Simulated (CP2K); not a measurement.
System: YN, space group F-43m (No. 216).

The given structure:
```
CELL_PARAMETERS angstrom
3.74483 0.00000 0.00000
1.87241 3.24312 0.00000
1.87241 1.08104 3.05764
ATOMIC_POSITIONS crystal
Y 0.00000 0.00000 0.00000
N 0.25000 0.25000 0.25000
```

Computed with CP2K 2026.2: DFT in Gaussian orbitals with a plane-wave density, no spin polarisation; energies at scaled volumes of the given cell, shape and fractions fixed, counted from the fit's minimum, third-order Birch-Murnaghan fit. Level: r2SCAN.

- k mesh: 9×9×9
- occupations: Fermi–Dirac
- smearing width: 0.1 eV
- potentials: GTH SCAN with UZH TZVP basis
- density cutoff: 9184 eV
- program settings: ngrids 4, basis sets Y TZVP-MOLOPT-SCAN-GTH-q11, basis sets N TZVP-MOLOPT-SCAN-GTH-q5, cutoff ry 675 Ry, rel cutoff ry 60 Ry

Describe the result: the energy and pressure against volume. The volume takes the values 17.45, 17.82, 18.20, 18.57, 18.94, 19.31 Å³/atom.

A third-order Birch–Murnaghan fit gives V0 = 18.32 Å³/atom, B0 = 116 GPa and B′ = 3.8. The energy is 16.19 meV/atom at volume 17.45 Å³/atom and 17.57 meV/atom at 19.31 Å³/atom; the lowest computed point is at volume 18.20 Å³/atom (0.33 meV/atom). The pressure falls from 6.18 GPa at volume 17.45 Å³/atom to −5.48 GPa at 19.31 Å³/atom, and changes sign near 18.33 Å³/atom.

| volume (Å³/atom) | energy (meV/atom) | pressure (GPa) |
| --- | --- | --- |
| 17.45 | 16.19 | 6.18 |
| 17.82 | 5.16 | 3.38 |
| 18.20 | 0.33 | 0.83 |
| 18.57 | 1.13 | −1.48 |
| 18.94 | 7.03 | −3.58 |
| 19.31 | 17.57 | −5.48 |

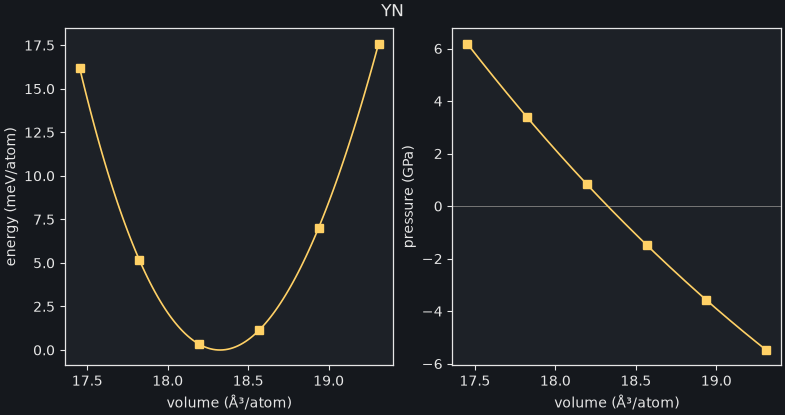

The r2SCAN equation of state behind this (2 atoms in its input) took 47 min (wall time) on one thread of Intel Xeon Platinum 8259CL (Skylake/Cascade Lake). The host was shared with other jobs, which can slow a run.
